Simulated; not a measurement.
## LiF (Fm-3m): H_i (bond centre, by F), q = −1

Wanted: the geometry of H_i (bond centre, by F) at charge −1 in LiF (Fm-3m), and the states that it brings. We take a cell of 54 host atoms with 1 H put in.

Calculated with an electronic-structure code; plane-wave PAW DFT, PBEsol and r2SCAN; relaxation and single points of a defect supercell at fixed charge in a uniform background.

### 1. Set-up

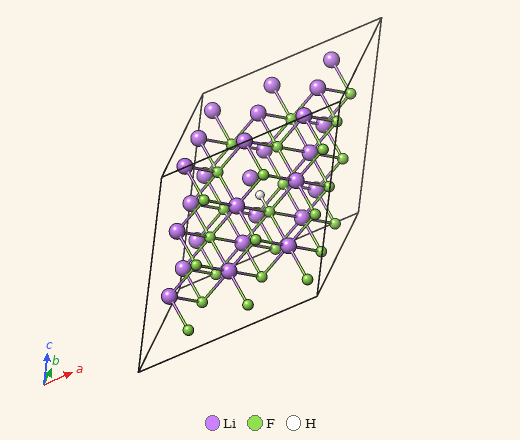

Start, viewed slightly off an axis; lithium purple, fluorine green, hydrogen white.

The cell holds 55 atoms: 27 Li, 27 F and 1 H. Cell: a = 8.499 Å, b = 8.499 Å, c = 8.499 Å, α = 60.0°, β = 60.0°, γ = 60.0°. It derives from LiF (space group Fm-3m). Nearest the centre at fractional (0.417, 0.583, 0.583): H55 at 0.00 Å, F28 at 1.00 Å, Li35 at 1.00 Å, Li29 at 2.24 Å, Li33 at 2.24 Å, Li47 at 2.24 Å, Li51 at 2.24 Å, F16 at 2.24 Å. The cell carries charge −1.

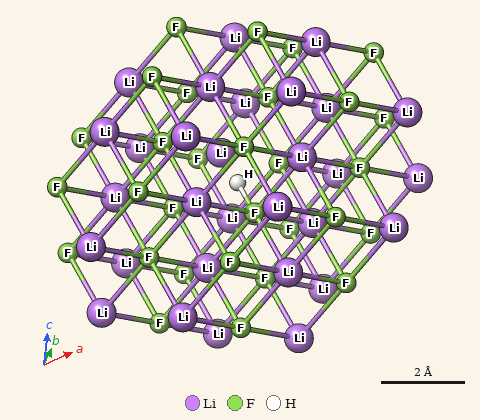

The atoms within 5 Å of the centre.

The host's dielectric constants go in as inputs: 2.09 for the electrons alone, 9.46 with the ions, from a response run on this crystal (DFPT, PBEsol) at that run's own cell.

The cell's shortest repeat is 8.5 Å.

### 2. Relaxing the atoms, PBEsol

Random displacements of about 0.05 Å break the site symmetry at the start, so that the relaxation can reach a distorted minimum if there is one. Forces are taken at one point at (¼, ¼, ¼). The cell holds 1 electron more than the neutral one, with a uniform background that keeps it neutral on the whole.

qm1.relax/input.yaml

```yaml
crystal:
  lattice:
    - [0.0, 6.00988155, 6.00988155]
    - [6.00988155, 0.0, 6.00988155]
    - [6.00988155, 6.00988155, 0.0]
  atoms:
    - { symbol: Li, position: [0.0, 0.0, 0.0] }
    - { symbol: F, position: [0.16666667, 0.16666667, 0.16666667] }
    - { symbol: Li, position: [0.0, 0.0, 0.33333333] }
    - { symbol: F, position: [0.16666667, 0.16666667, 0.5] }
    - { symbol: Li, position: [0.0, 0.0, 0.66666667] }
    - { symbol: F, position: [0.16666667, 0.16666667, 0.83333333] }
    - { symbol: Li, position: [0.0, 0.33333333, 0.0] }
    - { symbol: F, position: [0.16666667, 0.5, 0.16666667] }
    - { symbol: Li, position: [0.0, 0.33333333, 0.33333333] }
    - { symbol: F, position: [0.16666667, 0.5, 0.5] }
    - { symbol: Li, position: [0.0, 0.33333333, 0.66666667] }
    - { symbol: F, position: [0.16666667, 0.5, 0.83333333] }
    - { symbol: Li, position: [0.0, 0.66666667, 0.0] }
    - { symbol: F, position: [0.16666667, 0.83333333, 0.16666667] }
    - { symbol: Li, position: [0.0, 0.66666667, 0.33333333] }
    - { symbol: F, position: [0.16666667, 0.83333333, 0.5] }
    - { symbol: Li, position: [0.0, 0.66666667, 0.66666667] }
    - { symbol: F, position: [0.16666667, 0.83333333, 0.83333333] }
    - { symbol: Li, position: [0.33333333, 0.0, 0.0] }
    - { symbol: F, position: [0.5, 0.16666667, 0.16666667] }
    - { symbol: Li, position: [0.33333333, 0.0, 0.33333333] }
    - { symbol: F, position: [0.5, 0.16666667, 0.5] }
    - { symbol: Li, position: [0.33333333, 0.0, 0.66666667] }
    - { symbol: F, position: [0.5, 0.16666667, 0.83333333] }
    - { symbol: Li, position: [0.33333333, 0.33333333, 0.0] }
    - { symbol: F, position: [0.5, 0.5, 0.16666667] }
    - { symbol: Li, position: [0.33333333, 0.33333333, 0.33333333] }
    - { symbol: F, position: [0.5, 0.5, 0.5] }
    - { symbol: Li, position: [0.33333333, 0.33333333, 0.66666667] }
    - { symbol: F, position: [0.5, 0.5, 0.83333333] }
    - { symbol: Li, position: [0.33333333, 0.66666667, 0.0] }
    - { symbol: F, position: [0.5, 0.83333333, 0.16666667] }
    - { symbol: Li, position: [0.33333333, 0.66666667, 0.33333333] }
    - { symbol: F, position: [0.5, 0.83333333, 0.5] }
    - { symbol: Li, position: [0.33333333, 0.66666667, 0.66666667] }
    - { symbol: F, position: [0.5, 0.83333333, 0.83333333] }
    - { symbol: Li, position: [0.66666667, 0.0, 0.0] }
    - { symbol: F, position: [0.83333333, 0.16666667, 0.16666667] }
    - { symbol: Li, position: [0.66666667, 0.0, 0.33333333] }
    - { symbol: F, position: [0.83333333, 0.16666667, 0.5] }
    - { symbol: Li, position: [0.66666667, 0.0, 0.66666667] }
    - { symbol: F, position: [0.83333333, 0.16666667, 0.83333333] }
    - { symbol: Li, position: [0.66666667, 0.33333333, 0.0] }
    - { symbol: F, position: [0.83333333, 0.5, 0.16666667] }
    - { symbol: Li, position: [0.66666667, 0.33333333, 0.33333333] }
    - { symbol: F, position: [0.83333333, 0.5, 0.5] }
    - { symbol: Li, position: [0.66666667, 0.33333333, 0.66666667] }
    - { symbol: F, position: [0.83333333, 0.5, 0.83333333] }
    - { symbol: Li, position: [0.66666667, 0.66666667, 0.0] }
    - { symbol: F, position: [0.83333333, 0.83333333, 0.16666667] }
    - { symbol: Li, position: [0.66666667, 0.66666667, 0.33333333] }
    - { symbol: F, position: [0.83333333, 0.83333333, 0.5] }
    - { symbol: Li, position: [0.66666667, 0.66666667, 0.66666667] }
    - { symbol: F, position: [0.83333333, 0.83333333, 0.83333333] }
    - { symbol: H, position: [0.416667, 0.583333, 0.583333] }
  host:
    repeats: [3, 3, 3]
    atoms:
      - { symbol: Li, position: [0.0, 0.0, 0.0] }
      - { symbol: F, position: [0.5, 0.5, 0.5] }
total_charge: -1
basis:
  ecutwfc: 420
  xc_grid: 2
hamiltonian:
  xc: pbesol
  pseudopotentials: { kind: paw, paw: { folder: soft_1 }, xc_functional: pbe }
kpoints:
  mp_grid: { grid: [1, 1, 1], shift: [0.25, 0.25, 0.25] }
scf:
  occupations: { method: fixed }
  max_iter: 80
output:
  forces: true
  charged_corrections:
    epsilon: 2.09
    static_epsilon: 9.46
    defect_position: [0.416667, 0.583333, 0.583333]
relax:
  f_tol: 0.02
  max_steps: 80
  random_displacement: { amplitude: 0.05, seed: 4065 }
checkpoint:
  write: "../qm1.relax.run"
  compress: false
  write_wavefunctions: true
  write_every: 100000
```

The run is started by

```console
$ dft run input.yaml --threads 4 --pin off --max-ram 7536MiB --backend cpu --events-out ev --progress --plain --runs-dir out
```

Numbers of over 12 decimals in the logs are rounded to 6 here.

What it wrote:

```text
[... repeated set-up lines and file paths are left out, and long positions are rounded to six places ...]
Engine: dft, aarch64-unknown-linux-gnu
Pseudopotentials: kind: paw
Pseudopotential: Li, paw, valence charge 3, recommended cutoff 420 eV (normal), soft_1/Li.paw
Pseudopotential: F, paw, valence charge 7, recommended cutoff 420 eV (normal), soft_1/F.paw
Pseudopotential: H, paw, valence charge 1, recommended cutoff 420 eV (normal), soft_1/H.paw
Functional definition: PBEsol
  exchange = pbesol_x
  correlation = pbesol_c
Crystal: 55 atoms, lattice volume = 434.138 Å³
Basis set: ecut = 420 eV, 8441 PW (Γ), exchange–correlation on 120×120×120 points (8 copies of the dense FFT grid, shifted against one another)
Bands: 191, of which v1, the nominal top of the filled ones, is band 136 counted from 1 (135 counted from 0)
Symmetry: 1 space group operations
k-points: 1
Non-local potential: Li, projectors of the file, l = 0: 3, l = 1: 2, l = 2: 1
Non-local potential: F, projectors of the file, l = 0: 2, l = 1: 2, l = 2: 1
Non-local potential: H, projectors of the file, l = 0: 2, l = 1: 1
PAW form: soft (Blöchl's): semilocal exchange-correlation on the pseudo side does not see the compensation charge
PAW frozen core: F, regenerated for the run's functional, and the local potential with it (the file was generated under x = pbe(κ = 0.804, μ = 0.219515), c = pbe(β = 0.066725))
PAW one-centre angular grid: Li, 110 points (default); XC on 64 Gauss nodes
PAW one-centre angular grid: F, 110 points (default); XC on 64 Gauss nodes
PAW one-centre angular grid: H, 110 points (default); XC on 64 Gauss nodes
Initial density: superposition of atomic densities (chi_scale 0.1, normalization cell, long waves kept (reshape's long-wave potential 0.09 eV rms))
Initial wavefunctions: pseudopotential atomic-orbital guess
Functional: x = pbesol(κ = 0.804, μ = 0.123457), c = pbesol(β = 0.046)
SCF iter   1: F=—  HF=-27174.825469 eV  |F-HF|=—  |Δ(HF+E_count)|=         —  Δρ=7.49e-2  dr2=1.77e1  ethr=3.10e-3  ⟨swp⟩=4.0  Hψ=581  notcnv=0  defer=47
preconditioner: auto → Resta (q_TF=auto, 2.524 Å⁻¹)  ε∞=3.3  [insulator: Δε(μ)=1.707 eV  Ē_g=15.054 eV  n_scr=112 (ndim 8)  ℏωp=22.8 eV  f_vac=0.000  ε∞_Penn≈3.3]
SCF iter   2: F=—  HF=-27173.667257 eV  |F-HF|=—  |Δ(HF+E_count)|=    1.16e0  Δρ=3.57e-2  dr2=3.06e0  ethr=3.10e-3  ⟨swp⟩=2.0  Hψ=289  notcnv=0  defer=47
SCF iter   3: F=—  HF=-27174.173548 eV  |F-HF|=—  |Δ(HF+E_count)|=   5.06e-1  Δρ=2.05e-2  dr2=1.45e0  ethr=1.12e-3  ⟨swp⟩=2.0  Hψ=310  notcnv=0  defer=53
SCF iter   4: F=—  HF=-27174.383600 eV  |F-HF|=—  |Δ(HF+E_count)|=   2.10e-1  Δρ=1.67e-2  dr2=1.37e0  ethr=5.34e-4  ⟨swp⟩=3.0  Hψ=311  notcnv=0  defer=53
SCF iter   5: F=—  HF=-27174.206885 eV  |F-HF|=—  |Δ(HF+E_count)|=   1.77e-1  Δρ=1.89e-3  dr2=1.21e-2  ethr=5.05e-4  ⟨swp⟩=3.0  Hψ=256  notcnv=0  defer=53
SCF iter   6: F=—  HF=-27174.215392 eV  |F-HF|=—  |Δ(HF+E_count)|=   8.51e-3  Δρ=1.04e-3  dr2=4.62e-3  ethr=4.43e-6  ⟨swp⟩=2.0  Hψ=228  notcnv=0  defer=53
SCF iter   7: F=—  HF=-27174.217279 eV  |F-HF|=—  |Δ(HF+E_count)|=   1.89e-3  Δρ=3.97e-4  dr2=5.05e-4  ethr=1.70e-6  ⟨swp⟩=3.0  Hψ=317  notcnv=0  defer=53
SCF iter   8: F=—  HF=-27174.217182 eV  |F-HF|=—  |Δ(HF+E_count)|=   9.69e-5  Δρ=1.12e-4  dr2=5.66e-5  ethr=1.86e-7  ⟨swp⟩=2.0  Hψ=231  notcnv=0  defer=53
SCF iter   9: F=—  HF=-27174.217188 eV  |F-HF|=—  |Δ(HF+E_count)|=   6.38e-6  Δρ=6.01e-5  dr2=2.64e-5  ethr=3.68e-9  ⟨swp⟩=4.0  Hψ=549  notcnv=0
SCF iter  10: F=-27174.217181 eV  HF=-27174.217186 eV  |F-HF|=4.32e-6  |Δ(HF+E_count)|=   2.60e-6  Δρ=2.71e-5  dr2=5.06e-6  ethr=3.68e-9  ⟨swp⟩=2.0  Hψ=539  notcnv=0
SCF 1 converged in 10 iterations: F = -27174.217181 eV  dr2 = 5.06e-6
  greatest PAW one-centre occupation: 1.000 electrons in one spin orbital (limit 2), on the Li atom at site 34 (counted from 0), in its partial waves of l = 0
relax step   1: F+E_penalty+E_count = -27174.21718135 eV  Δ(F+E_penalty+E_count) = +0.000e0 eV  max|allowed force component| = 1.218e1 eV/Å  Δτ_max = 0.0000 Å  (10 SCF iters, dr2 threshold 1.00e-5 eV, accepted)
[... the SCF cycles and remarks between the steps are left out from here to the last step ...]
relax step   2: F+E_penalty+E_count = -27177.25609423 eV  Δ(F+E_penalty+E_count) = -3.039e0 eV  max|allowed force component| = 9.214e0 eV/Å  Δτ_max = 0.1708 Å  (7 SCF iters, dr2 threshold 1.00e-4 eV, accepted)
relax step   3: F+E_penalty+E_count = -27179.61888123 eV  Δ(F+E_penalty+E_count) = -2.363e0 eV  max|allowed force component| = 6.220e0 eV/Å  Δτ_max = 0.1948 Å  (6 SCF iters, dr2 threshold 1.00e-4 eV, accepted)
relax step   4: F+E_penalty+E_count = -27181.01364306 eV  Δ(F+E_penalty+E_count) = -1.395e0 eV  max|allowed force component| = 1.517e0 eV/Å  Δτ_max = 0.1949 Å  (6 SCF iters, dr2 threshold 1.00e-4 eV, accepted)
relax step   5: F+E_penalty+E_count = -27182.00409728 eV  Δ(F+E_penalty+E_count) = -9.905e-1 eV  max|allowed force component| = 5.278e-1 eV/Å  Δτ_max = 0.2000 Å  (6 SCF iters, dr2 threshold 1.00e-4 eV, accepted)
relax step   6: F+E_penalty+E_count = -27182.18081005 eV  Δ(F+E_penalty+E_count) = -1.767e-1 eV  max|allowed force component| = 2.246e-1 eV/Å  Δτ_max = 0.2000 Å  (5 SCF iters, dr2 threshold 1.74e-5 eV, accepted)
relax step   7: F+E_penalty+E_count = -27182.28743030 eV  Δ(F+E_penalty+E_count) = -1.066e-1 eV  max|allowed force component| = 2.677e-1 eV/Å  Δτ_max = 0.2000 Å  (6 SCF iters, dr2 threshold 6.10e-6 eV, accepted)
relax step   8: F+E_penalty+E_count = -27182.41520467 eV  Δ(F+E_penalty+E_count) = -1.278e-1 eV  max|allowed force component| = 4.614e-1 eV/Å  Δτ_max = 0.1993 Å  (6 SCF iters, dr2 threshold 1.30e-5 eV, accepted)
relax step   9: F+E_penalty+E_count = -27182.59810601 eV  Δ(F+E_penalty+E_count) = -1.829e-1 eV  max|allowed force component| = 3.845e-1 eV/Å  Δτ_max = 0.2000 Å  (5 SCF iters, dr2 threshold 1.00e-4 eV, accepted)
relax step  10: F+E_penalty+E_count = -27182.71842798 eV  Δ(F+E_penalty+E_count) = -1.203e-1 eV  max|allowed force component| = 1.164e-1 eV/Å  Δτ_max = 0.2000 Å  (5 SCF iters, dr2 threshold 1.00e-4 eV, accepted)
relax step  11: F+E_penalty+E_count = -27182.75895188 eV  Δ(F+E_penalty+E_count) = -4.052e-2 eV  max|allowed force component| = 2.748e-2 eV/Å  Δτ_max = 0.1849 Å  (7 SCF iters, dr2 threshold 1.24e-6 eV, accepted)
relax step  12: F+E_penalty+E_count = -27182.69674381 eV  Δ(F+E_penalty+E_count) = +6.221e-2 eV  max|allowed force component| = 5.151e-1 eV/Å  Δτ_max = 0.1607 Å  (8 SCF iters, rejected (line search))
SCF iter   1: F=—  HF=-27182.759240 eV  |F-HF|=—  |Δ(HF+E_count)|=         —  Δρ=6.64e-3  dr2=9.61e-2  ethr=4.01e-4  ⟨swp⟩=5.0  Hψ=381  notcnv=0  defer=53
SCF iter   2: F=—  HF=-27182.759916 eV  |F-HF|=—  |Δ(HF+E_count)|=   6.75e-4  Δρ=3.42e-3  dr2=2.64e-2  ethr=3.53e-5  ⟨swp⟩=2.0  Hψ=202  notcnv=0  defer=53
SCF iter   3: F=—  HF=-27182.761449 eV  |F-HF|=—  |Δ(HF+E_count)|=   1.53e-3  Δρ=6.16e-4  dr2=1.00e-3  ethr=9.69e-6  ⟨swp⟩=3.0  Hψ=260  notcnv=0  defer=53
SCF iter   4: F=—  HF=-27182.761211 eV  |F-HF|=—  |Δ(HF+E_count)|=   2.38e-4  Δρ=1.63e-4  dr2=8.68e-5  ethr=3.68e-7  ⟨swp⟩=2.0  Hψ=230  notcnv=0  defer=52
SCF iter   5: F=—  HF=-27182.761579 eV  |F-HF|=—  |Δ(HF+E_count)|=   3.68e-4  Δρ=3.22e-5  dr2=3.69e-6  ethr=3.19e-8  ⟨swp⟩=2.0  Hψ=257  notcnv=0  defer=47
SCF iter   6: F=—  HF=-27182.761580 eV  |F-HF|=—  |Δ(HF+E_count)|=   1.22e-6  Δρ=1.77e-5  dr2=7.79e-7  ethr=1.36e-9  ⟨swp⟩=2.0  Hψ=257  notcnv=0  defer=47
SCF iter   7: F=-27182.761580 eV  HF=-27182.761580 eV  |F-HF|=1.35e-8  |Δ(HF+E_count)|=   1.27e-7  Δρ=4.83e-6  dr2=5.88e-8  ethr=3.68e-11  ⟨swp⟩=2.0  Hψ=578  notcnv=0
SCF 13 converged in 7 iterations: F = -27182.761580 eV  dr2 = 5.88e-8
relax step  13: F+E_penalty+E_count = -27182.76157989 eV  Δ(F+E_penalty+E_count) = -2.628e-3 eV  max|allowed force component| = 8.032e-3 eV/Å  Δτ_max = 0.0467 Å  (7 SCF iters, accepted)
NSCF: frozen V_eff on 1 k-points
the band table was solved once a step of the walk had ended and its energy, with any forces and stress, was formed, with the checks that follow a solve (882 applications of the Hamiltonian). They found nothing against the state; [...]
SCF converged after 7 iterations
Free energy (F): -27182.761580 eV
Harris-Foulkes:  -27182.761580 eV  (|F-HF|=1.35e-8)
Internal energy: -27182.761580 eV  (E = F + TS)
E sigma→0 (E₀):  -27182.761580 eV
Fermi energy:    5.816863 eV
--- Per-component energies (eV) ---
  E_band       = -3124.543198
  E_kinetic    = 5860.983110
  E_local      = -17603.044873  (includes V_loc(G=0)·N_el)
  E_nonlocal   = 1846.006986
  E_hartree    = 6105.061215
  E_xc         = -2337.729119
  E_vxc        = -3020.498765  (∫ρ·V_xc dr)
  E_paw        = -5968.557872  (= ΣΔE_a)
  E_vpaw       = -2418.142301  (= ΣTr[D̂ρ^β])
  E_aug_tail   = 0.025260  (compensation charges beyond the density's cutoff)
  E_ewald      = -15086.652238
  E_core_change = 1.145952  (= ΣΔE_core)
  E_smearing   = -0.000000  (= −TS)
  E_closure    = 0.000000  (closes the sum)
  E_deformation_potential = -15.853672  (in the stress; not in F)
  Σ components = -27182.761580   (vs F -27182.761580, Δ=0.00e0)
--- Forces (eV/Å), atoms counted from 1 ---
  atom   1  Li    -0.00100675    -0.00073109    -0.00034163
  atom   2  F     -0.00044920    -0.00026863    -0.00004017
  [... 9 atoms left out ...]
  atom  12  F     -0.00039812    -0.00014658    -0.00021593
  [... 3 atoms left out ...]
  atom  16  F     -0.00094669    -0.00043703    -0.00010550
  [... 11 atoms left out ...]
  atom  28  F      0.00095758    -0.00247328    -0.00053185
  atom  29  Li     0.00037211    -0.00004151    -0.00109117
  [... 3 atoms left out ...]
  atom  33  Li     0.00120651    -0.00097672    -0.00025723
  atom  34  F     -0.00089621    -0.00326123    -0.00196515
  atom  35  Li    -0.00148293     0.00090725     0.00155451
  [... 11 atoms left out ...]
  atom  47  Li    -0.00000660     0.00308888     0.00060054
  [... 3 atoms left out ...]
  atom  51  Li     0.00081263     0.00128686     0.00195499
  [... 3 atoms left out ...]
  atom  55  H     -0.00179981     0.00803265     0.00561291
  max |Σ_I F_I| component: 3.66e-5 eV/Å
--- Charged-cell corrections in eV (Makov–Payne, q = -1.000 e, ε = 9.460) ---
  F (periodic)     = -27182.761580  (uncorrected; the corrections below are reported, never added to it)
  E_corr1          = +0.290309  (monopole, q²α_M/2εL)
  F Makov-Payne    = -27182.471271  (F + E_corr1; no measured alignment; for a localised charge, not one spread in a band: unchecked)
  no potential alignment in this run, which stands beside a crystal: run the host's input off dft write-host-input, and read the two finished runs by dft place-levels (neither reads a slab, a wire or a sheet, whose cell leaves a vacuum)
--- Band table (eV) ---
  k-point 0: bands = ["-39.4054", "-39.3845", "-39.3841", "-39.3836", [... 183 left out ...] "18.8736", "19.1854", "19.1865", "19.2476"]
--- Relaxed structure (13 steps of the walk, 12 accepted, 0 SCFs on fresh bases) ---
  F+E_penalty+E_count = -27182.76157989 eV   max|allowed force component| = 8.032e-3 eV/Å
  atoms:
    - { symbol: Li, position: [-0.003223, -0.000132, -0.001678] }
    - { symbol: F, position: [0.163662, 0.166706, 0.165176] }
    [... 9 atoms left out ...]
    - { symbol: F, position: [0.162875, 0.500126, 0.833245] }
    [... 3 atoms left out ...]
    - { symbol: F, position: [0.162935, 0.834753, 0.498601] }
    [... 11 atoms left out ...]
    - { symbol: F, position: [0.479799, 0.481807, 0.480512] }
    - { symbol: Li, position: [0.330085, 0.333096, 0.663380] }
    [... 3 atoms left out ...]
    - { symbol: Li, position: [0.330170, 0.664807, 0.331641] }
    - { symbol: F, position: [0.479038, 0.889339, 0.480373] }
    - { symbol: Li, position: [0.338943, 0.664760, 0.663238] }
    [... 11 atoms left out ...]
    - { symbol: Li, position: [0.660327, 0.344236, 0.662180] }
    [... 3 atoms left out ...]
    - { symbol: Li, position: [0.660534, 0.664069, 0.342172] }
    [... 3 atoms left out ...]
    - { symbol: H, position: [0.579469, 0.585126, 0.582982] }
```

Wall time 45 s (4 threads of Arm Neoverse V1, shared host); peak memory 0.8 GiB.

The steps of the relaxation:

| step | energy less that of the first step (eV) | largest force component (eV/Å) |
| --- | --- | --- |
| 1 | 0.0000 | 12.1781 |
| 2 | -3.0389 | 9.2138 |
| 3 | -5.4017 | 6.2198 |
| 4 | -6.7965 | 1.5171 |
| 5 | -7.7869 | 0.5278 |
| 6 | -7.9636 | 0.2246 |
| 7 | -8.0702 | 0.2677 |
| 8 | -8.1980 | 0.4614 |
| 9 | -8.3809 | 0.3845 |
| 10 | -8.5012 | 0.1164 |
| 11 | -8.5418 | 0.0275 |
| 12 | -8.4796 | 0.5151 |
| 13 | -8.5444 | 0.0080 |

Relaxation step 12 was tried and not accepted.

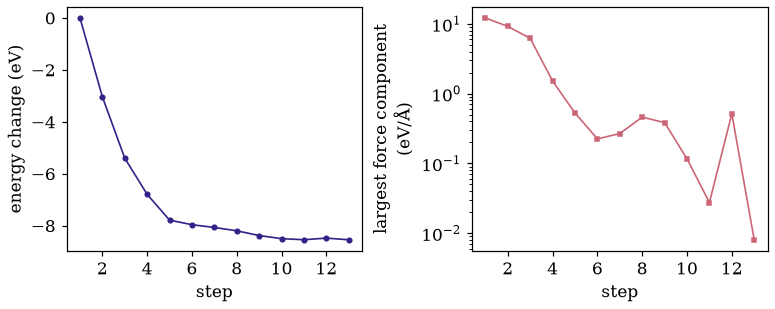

Energy and largest force along the relaxation.

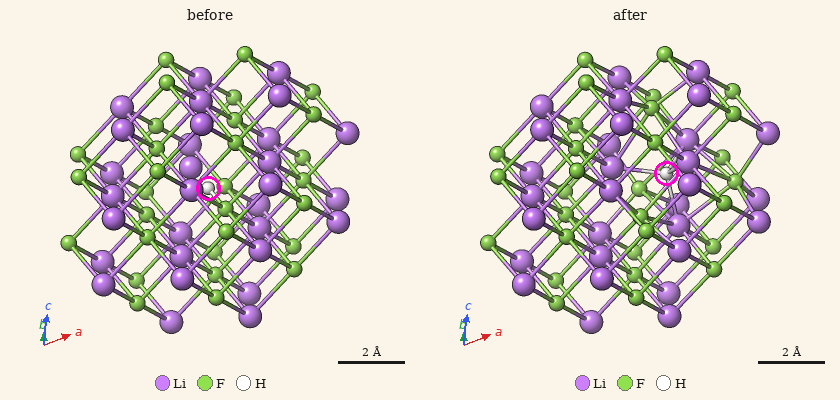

Before and after: the atoms that start within 5 Å of the centre. H55, which moves most, is ringed if it is among them.

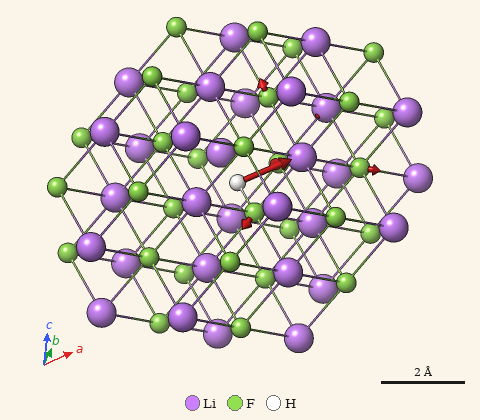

Displacements in the relaxation from the typed sites near the centre, scaled, the mean shift taken out; the longest in the cell stands for 1.39 Å.

The atoms that moved most (Å, from the sites as typed, ahead of the random displacement, the mean shift of all atoms taken out):

| atom | dx | dy | dz | length |
| --- | --- | --- | --- | --- |
| H55 | 0.011 | 0.980 | 0.983 | 1.388 |
| F28 | -0.225 | -0.235 | -0.237 | 0.402 |
| F34 | 0.221 | -0.241 | 0.204 | 0.385 |
| F30 | 0.219 | 0.203 | -0.240 | 0.383 |
| F46 | -0.220 | 0.197 | 0.196 | 0.355 |
| Li53 | -0.034 | -0.057 | -0.056 | 0.087 |
| Li47 | 0.040 | -0.062 | 0.021 | 0.077 |
| Li51 | 0.039 | 0.020 | -0.059 | 0.073 |

The largest force component ends at 0.0080 eV/Å, within the tolerance of 0.02 eV/Å. The energy fell by 8.54 eV, counted from the randomly displaced start.

Neighbours of H55 at the end:

| atom | distance (Å) |
| --- | --- |
| Li53 | 1.667 |
| Li35 | 1.669 |
| Li51 | 1.671 |
| Li47 | 1.672 |
| F34 | 2.111 |
| F30 | 2.113 |
| F46 | 2.119 |
| F28 | 2.120 |

(Continued in part 2 of 2.)

[Logs are printed without paths, hosts, clocks, repeated set-up lines and the standing remarks that a program may print on its own settings, such as how far it seeks lower states.]

[Hosts, paths, dates, database ids (printed as entryN), source tags and the programs' standing remarks are cut or masked in the printed files.]

[A defect's name tells the site on which it was built; relaxed atoms can leave that site.]

[For some hosts the program warned that the k-mesh of the response run may be too coarse for force constants and the static dielectric constant; such warnings are not shown here.]
